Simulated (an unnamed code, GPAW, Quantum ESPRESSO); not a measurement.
# Simulated XPS, UPS and emission spectra of BaS, part 2 of 7

Wanted: projected DOS of BaS, weighted into photoemission and X-ray emission spectra, at several levels of theory.

From the literature, measured:
- Band energy, S L2,3 X-ray emission energy of the feature assigned to Ba 5p-derived bands, absolute emission energy (not referenced to the valence band maximum): 147.1 eV (soft X-ray emission spectroscopy; commercial 99.7% powder pressed on carbon tape, handled without air exposure; Additional feature in core-level emission, assigned to Ba 5p by aligning calculated and experimental energy scales; absolute energy includes S 2p core level, spin-orbit component not stated). “Satellite-Dominated Sulfur L2,3 X-ray Emission of Alkaline Earth Metal Sulfides”, 2023, pmc:9909793.

unnamed code, Quantum ESPRESSO 7.5 and GPAW 26.7.0; DFT, PBEsol, plane-wave PAW, default files, scalar-relativistic (the session's first sound run).

So far, gap on the path (eV): step 2 (the base run) 2.08.

### Step 3. With spin–orbit coupling

This step: DFT, PBEsol, plane-wave PAW, default files, with spin-orbit coupling (unnamed code).

Spin–orbit coupling splits and shifts levels of heavy atoms, so the bands are solved again with spinors.

input.yaml reads:

```yaml
crystal:
  lattice:
    - [0.0, 3.19375, 3.19375]
    - [3.19375, 0.0, 3.19375]
    - [3.19375, 3.19375, 0.0]
  atoms:
    - { symbol: Ba, position: [0.0, 0.0, 0.0] }
    - { symbol: S, position: [0.5, 0.5, 0.5] }
kpoints:
  mp_grid: { grid: [8, 8, 8] }
  band_path:
    path:
      - [[0.0, 0.0, 0.0], [0.5, 0.0, 0.5], [0.625, 0.25, 0.625]]
      - [[0.375, 0.375, 0.75], [0.0, 0.0, 0.0], [0.5, 0.5, 0.5], [0.5, 0.25, 0.75], [0.5, 0.0, 0.5]]
    npoints: 15
scf:
  occupations: { method: fermi_dirac, width: 0.02 }
  n_extra_bands: 16
hamiltonian:
  xc: pbesol
  pseudopotentials: { kind: paw_fr }
output:
  forces: true
  stress: true
  dos:
    projected: true
    de: 0.05
    e_range: [-30, 12]
    nscf_kmesh: { grid: [14, 14, 14] }
    method: { smearing: { sigma: 0.08, scheme: gaussian } }
  fatbands: true
magnetization:
  noncollinear: true
  spin_orbit: true
```

Launch:

```
$ dft run input.yaml --threads 4 --pin off --max-ram 8192MiB --backend cpu --events-out ev --progress --plain --runs-dir out
```

Numbers of over 12 decimals in the logs are rounded to 6 here.

Output:

```text
[...]
non-collinear run that drives no moment, with spin-orbit: no starting moment large enough to seed its density (crystal.atoms[].spin), no starting occupations that ask for one, no magnetisation constraint and no magnetic field, so the semilocal B_xc is pinned to zero
Crystal: 2 atoms, lattice volume = 65.153 Å³
Basis set: ecut = 420 eV, 1243 PW (Γ), exchange–correlation on 64×64×64 points (8 copies of the dense FFT grid, shifted against one another)
Bands: 32, of which v1, the nominal top of the filled ones, is band 16 counted from 1 (15 counted from 0)
Symmetry: 48 space group operations + 48 with time reversal
[...]
k-points: 29 of 512
Projection manifold: j_resolved (fully-relativistic pseudo-atomic orbitals)
[...]
SCF iter   1: F=—  HF=-6756.619697 eV  |F-HF|=—  |Δ(HF+E_count)|=         —  Δρ=2.28e-2  dr2=5.63e-1  dr2_m=0.00e0 (ungated)  ethr=3.10e-3  |M|=0.00e0 ∫|m|=0.00e0 μB  |m|>n=0.0e0 m-floor=0.0e0 τ_xc=0.0e0  β_m=0.30  ⟨swp⟩=9.5  Hψ=2894  notcnv=0  defer=118
[...]
SCF iter   7: F=-6756.465685 eV  HF=-6756.465685 eV  |F-HF|=3.57e-10  |Δ(HF+E_count)|=   8.35e-8  Δρ=1.14e-6  dr2=1.56e-9  dr2_m=0.00e0 (ungated)  ethr=3.70e-10  |M|=0.00e0 ∫|m|=0.00e0 μB  |m|>n=0.0e0 m-floor=0.0e0 τ_xc=0.0e0  ⟨swp⟩=3.0  Hψ=1566  notcnv=0
SCF 1 converged in 7 iterations: F = -6756.465685 eV  dr2 = 1.56e-9
[...]
NSCF: frozen V_eff on 92 k-points
[...]
SCF converged after 7 iterations
Magnetization: |M| = 0.0000 μB,  M = (+0.0000, +0.0000, +0.0000) μB
Absolute magnetization: 0.0000 μB (∫|m|)
  site 0: m = (+0.0000, +0.0000, +0.0000) μB, |m| = 0.0000 μB  (R = 1.32 Å)
  site 1: m = (+0.0000, +0.0000, +0.0000) μB, |m| = 0.0000 μB  (R = 1.32 Å)
Free energy (F): -6756.465685 eV
[...]
Internal energy: -6756.465685 eV  (E = F + TS)
E sigma→0 (E₀):  -6756.465685 eV
Fermi energy:    6.736614 eV
[...]
--- Stress (GPa, compression-positive) ---
       -1.161547      -0.000000       0.000000
       -0.000000      -1.161547       0.000000
       -0.000000       0.000000      -1.161547
  P = ⅓ Tr σ = -1.1615 GPa (-11.615 kbar)
--- Band table (eV; the first three rows and the last of 29) ---
  k-point 0: bands = [... 12 lower, 5.7211, 5.7211, 5.7211, 5.7211, 9.1750, 9.1750, 9.5361, 9.5361, ... 12 higher]
  k-point 1: bands = [... 12 lower, 5.4530, 5.4530, 5.5173, 5.5173, 9.4997, 9.4997, 9.7628, 9.7628, ... 12 higher]
  k-point 2: bands = [... 12 lower, 5.0581, 5.0581, 5.1116, 5.1116, 9.6857, 9.6857, 10.3948, 10.3948, ... 12 higher]
  k-point 28: bands = [... 12 lower, 5.1594, 5.1594, 5.3068, 5.3068, 9.8596, 9.8596, 9.8926, 9.8926, ... 12 higher]
```

The job ended after 16 s (4 threads of Intel Xeon at 2.60GHz (Ice Lake), shared host; peak memory 0.61 GiB).

This step gave:

| Item | Value |
| --- | --- |
| free energy | -6756.4657 eV |
| Fermi energy | 6.737 eV |
| pressure | -1.162 GPa |
| gap on the k-mesh | 2.036 eV |
| gap on the path | 2.036 eV |
| least direct gap on the path | 2.106 eV |

Electronic bands along the path, in eV, zero at the valence-band maximum; v1 is the highest filled band, c1 the lowest empty one:

| point | v4 | v3 | v2 | v1 | c1 | c2 | c3 | c4 |
| --- | --- | --- | --- | --- | --- | --- | --- | --- |
| Γ | 0.00 | 0.00 | 0.00 | 0.00 | 3.45 | 3.45 | 3.81 | 3.81 |
| X | -0.21 | -0.21 | -0.07 | -0.07 | 2.04 | 2.04 | 5.95 | 5.95 |
| U | -0.61 | -0.61 | -0.51 | -0.51 | 3.19 | 3.19 | 5.79 | 5.79 |
| jump to K | -0.61 | -0.61 | -0.51 | -0.51 | 3.19 | 3.19 | 5.79 | 5.79 |
| Γ | 0.00 | 0.00 | 0.00 | 0.00 | 3.45 | 3.45 | 3.81 | 3.81 |
| L | -1.09 | -1.09 | -1.06 | -1.06 | 5.33 | 5.33 | 5.52 | 5.52 |
| W | -0.56 | -0.56 | -0.41 | -0.41 | 4.14 | 4.14 | 4.17 | 4.17 |
| X | -0.21 | -0.21 | -0.07 | -0.07 | 2.04 | 2.04 | 5.95 | 5.95 |

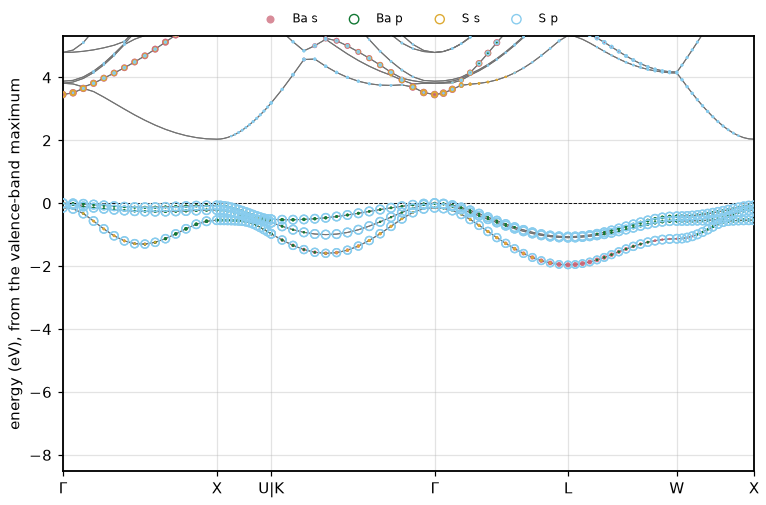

Electronic bands along the path; dots are coloured as in the legend, and their area grows with the weight.

Maxima picked by a test of local sharpness, so broad peaks and shoulders can be missing; peaks within 0.45 eV of a curve's cut are left out. Valence peaks, by row:

| photon energy (eV) | binding energy (eV) | height (% of the maximum within 13 eV) | main shell | its share (%) |
| --- | --- | --- | --- | --- |
| 21.2 | 0.6806 | 100 | S 3p | 91.59 |
| 40.8 | 12.68 | 72.72 | Ba 5p | 96.05 |
| 40.8 | 10.63 | 100 | Ba 5p | 93.15 |
| 40.8 | 9.431 | 54.67 | Ba 5p | 60.47 |
| 40.8 | 0.6806 | 35.61 | S 3p | 77.58 |
| 100 | 25.88 | 16.58 | Ba 5s | 97.56 |
| 100 | 12.68 | 11 | Ba 5p | 65.33 |
| 100 | 11.08 | 22.21 | S 3s | 58.5 |
| 100 | 9.431 | 28.86 | S 3s | 86.25 |
| 100 | 0.6806 | 100 | S 3p | 99.35 |
| 1487 | 25.88 | 53.87 | Ba 5s | 99.45 |
| 1487 | 12.68 | 71.91 | Ba 5p | 94.27 |
| 1487 | 10.63 | 100 | Ba 5p | 90.4 |
| 1487 | 9.431 | 62.82 | Ba 5p | 51.07 |
| 1487 | 0.6806 | 29.12 | S 3p | 86.84 |
| 8048 | 25.88 | 96.65 | Ba 5s | 99.73 |
| 8048 | 12.68 | 73.01 | Ba 5p | 96.01 |
| 8048 | 10.63 | 100 | Ba 5p | 93.49 |
| 8048 | 9.431 | 54.04 | Ba 5p | 61.4 |

Spectra as before, but with a recipe of its own (widths, and in some runs the light), which changes peak heights and what is resolved: Gaussian 0.45 eV, Lorentzian 0.2 eV plus 0.03 times the binding energy, linear light, analyser at 30°, Fermi edge at 300 K; some photon energies differ too.

The two runs compared:

| quantity | this run | base run | difference |
| --- | --- | --- | --- |
| gap on the path (eV) | 2.0357 | 2.0812 | -0.0455 |
| least direct gap on the path (eV) | 2.1064 | 2.1895 | -0.0831 |
| gap on the k-mesh (eV) | 2.0357 | 2.0812 | -0.0455 |

One result that differs is the least direct gap on the path, 2.11 eV against 2.19 eV.

### Step 4. With LDA

This step: DFT, LDA, plane-wave PAW, default files, scalar-relativistic (unnamed code).

The run is repeated with LDA on the same cell, to see how much the levels hang on the functional.

input.yaml, the sections that differ from step 3:

```yaml
scf:
  occupations: { method: fermi_dirac, width: 0.02 }
  n_extra_bands: 8
hamiltonian:
  xc: lda
  pseudopotentials: { kind: paw }
output:
  forces: true
  stress: true
  dos:
    projected: true
    de: 0.05
    e_range: [-30, 12]
    nscf_kmesh: { grid: [14, 14, 14] }
  fatbands: true
# crystal, kpoints: as in step 3
# magnetization: removed
```

Output:

```text
[...]
Crystal: 2 atoms, lattice volume = 65.153 Å³
Basis set: ecut = 420 eV, 1243 PW (Γ)
Bands: 16, of which v1, the nominal top of the filled ones, is band 8 counted from 1 (7 counted from 0)
Symmetry: 48 space group operations
[...]
k-points: 29 of 512
[...]
SCF iter   1: F=—  HF=-6653.440343 eV  |F-HF|=—  |Δ(HF+E_count)|=         —  Δρ=5.29e-3  dr2=3.06e-2  ethr=1.77e-3  ⟨swp⟩=9.7  Hψ=3716  notcnv=0  defer=3
[...]
SCF iter   6: F=-6653.430585 eV  HF=-6653.430585 eV  |F-HF|=5.41e-8  |Δ(HF+E_count)|=   2.37e-7  Δρ=8.06e-6  dr2=7.90e-8  ethr=6.25e-10  ⟨swp⟩=10.4  Hψ=3160  notcnv=0
SCF 1 converged in 6 iterations: F = -6653.430585 eV  dr2 = 7.90e-8
[...]
SCF converged after 6 iterations
Free energy (F): -6653.430585 eV
[...]
Internal energy: -6653.430585 eV  (E = F + TS)
E sigma→0 (E₀):  -6653.430585 eV
Fermi energy:    6.538931 eV
[...]
--- Stress (GPa, compression-positive) ---
       -2.472809       0.000000       0.000000
       -0.000000      -2.472809      -0.000000
        0.000000       0.000000      -2.472809
  P = ⅓ Tr σ = -2.4728 GPa (-24.728 kbar)
--- Band table (eV; the first three rows and the last of 29) ---
  k-point 0: bands = [... 4 lower, -4.7301, 5.5342, 5.5342, 5.5342, 8.9170, 9.3417, 9.3417, 9.3417, ... 4 higher]
  k-point 1: bands = [... 4 lower, -4.3941, 5.1174, 5.3357, 5.3357, 9.2790, 9.5616, 9.5650, 9.5650, ... 4 higher]
  k-point 2: bands = [... 4 lower, -3.9212, 4.3763, 4.9393, 4.9393, 9.4740, 10.1930, 10.1930, 10.7602, ... 4 higher]
  k-point 28: bands = [... 4 lower, -4.0677, 4.4424, 5.0870, 5.0870, 9.6658, 9.6658, 11.7968, 12.3115, ... 4 higher]
```

The job ended after 2.1 s (4 threads; peak memory 0.4 GiB; 7.2 s of CPU time).

Numbers from this step:

| Property | Result |
| --- | --- |
| free energy | -6653.4306 eV |
| Fermi energy | 6.539 eV |
| pressure | -2.473 GPa |
| gap on the k-mesh | 2.007 eV |
| share of occupied states in no projected shell | 0.0188 of the occupied states in the window |
| gap on the path | 2.007 eV |
| least direct gap on the path | 2.116 eV |

The electronic bands at the labelled points (eV, zero at the valence-band maximum; v1 is the highest filled band, c1 the lowest empty one):

| point | v4 | v3 | v2 | v1 | c1 | c2 | c3 | c4 |
| --- | --- | --- | --- | --- | --- | --- | --- | --- |
| Γ | -10.26 | 0.00 | 0.00 | 0.00 | 3.38 | 3.81 | 3.81 | 3.81 |
| X | -10.17 | -0.47 | -0.11 | -0.11 | 2.01 | 5.92 | 5.96 | 7.53 |
| U | -9.65 | -0.93 | -0.57 | -0.49 | 3.17 | 5.76 | 6.56 | 6.63 |
| jump to K | -9.65 | -0.93 | -0.57 | -0.49 | 3.17 | 5.76 | 6.56 | 6.63 |
| Γ | -10.26 | 0.00 | 0.00 | 0.00 | 3.38 | 3.81 | 3.81 | 3.81 |
| L | -8.99 | -1.94 | -1.04 | -1.04 | 5.33 | 5.49 | 6.29 | 6.29 |
| W | -9.60 | -1.09 | -0.45 | -0.45 | 4.13 | 4.13 | 6.26 | 6.78 |
| X | -10.17 | -0.47 | -0.11 | -0.11 | 2.01 | 5.92 | 5.96 | 7.53 |

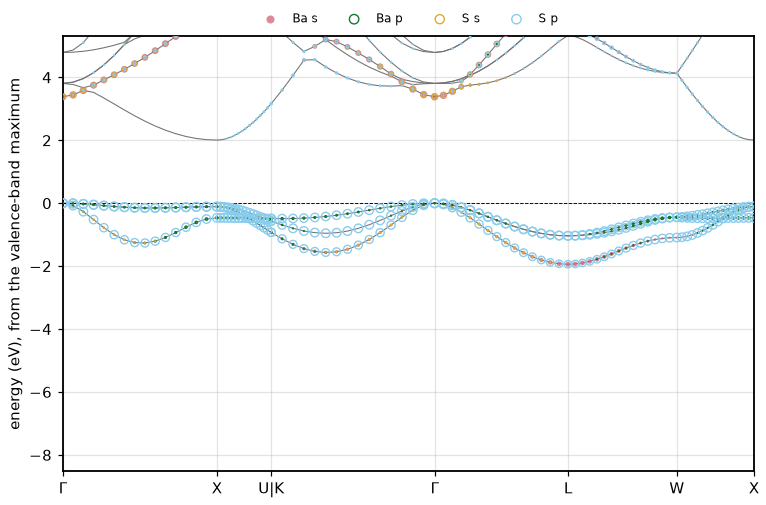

Electronic bands along the path; dots are coloured as in the legend, and their area grows with the weight.

This run's widths, added to any smearing of the DOS itself: Gaussian 0.3 eV, Lorentzian 0.05 eV plus 0.08 an eV of depth. The intensity by binding energy, zero at the valence-band maximum; values in % of the maximum within 13 eV:

| binding energy (eV) | 21.2 eV | 60 eV | 100 eV | 1486.7 eV | 8047.8 eV |
| --- | --- | --- | --- | --- | --- |
| 0.0 | 17.4 | 17.6 | 17.5 | 4.51 | 0.824 |
| 2.5 | 1.03 | 1.35 | 1.20 | 0.820 | 0.624 |
| 5.0 | 0.120 | 0.747 | 0.449 | 1.11 | 1.06 |
| 7.5 | 0.0452 | 2.47 | 1.41 | 3.56 | 3.22 |
| 10.0 | - | 23.4 | 13.3 | 33.3 | 29.5 |
| 12.5 | - | 11.4 | 4.82 | 24.0 | 23.4 |
| 15.0 | - | 1.23 | 0.564 | 2.62 | 2.71 |
| 17.5 | - | 0.537 | 0.303 | 1.22 | 1.48 |
| 20.0 | - | 0.436 | 0.328 | 1.15 | 1.70 |
| 22.5 | - | 0.731 | 0.703 | 2.27 | 3.86 |
| 25.0 | - | 3.94 | 4.20 | 13.2 | 23.6 |

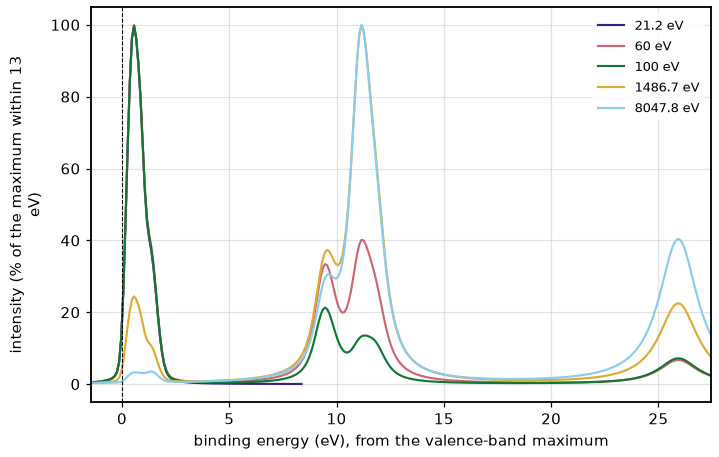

Intensity against binding energy.

Spectra as before, but with a recipe of its own (widths, and in some runs the light), which changes peak heights and what is resolved: Gaussian 0.3 eV, Lorentzian 0.05 eV plus 0.08 times the binding energy, linear light, analyser at 0°, Fermi edge at 300 K; some photon energies differ too.

The two runs compared:

| quantity | this run | base run | difference |
| --- | --- | --- | --- |
| gap on the path (eV) | 2.007 | 2.0812 | -0.0742 |
| least direct gap on the path (eV) | 2.1159 | 2.1895 | -0.0736 |
| gap on the k-mesh (eV) | 2.0070 | 2.0812 | -0.0742 |

One result that differs is the gap on the k-mesh, 2.01 eV against 2.08 eV.

At this level the gap is 2.01 eV on the path.

(Continued in part 3 of 7.)

[Logs are printed without paths, hosts, clocks, repeated set-up lines and the standing remarks that a program may print on its own settings, such as how far it seeks lower states.]

[Hosts, paths, dates, database ids (printed as entryN), source tags and the programs' standing remarks are cut or masked in the printed files.]

[Maps of the electrostatic potential energy from the unnamed code leave out the sawtooth potential of an applied field or a dipole correction, so their vacuum need not be flat; work functions include it.]

[Peak lists hold at most the 14 tallest peaks of each spectrum; further lines can be left out.]
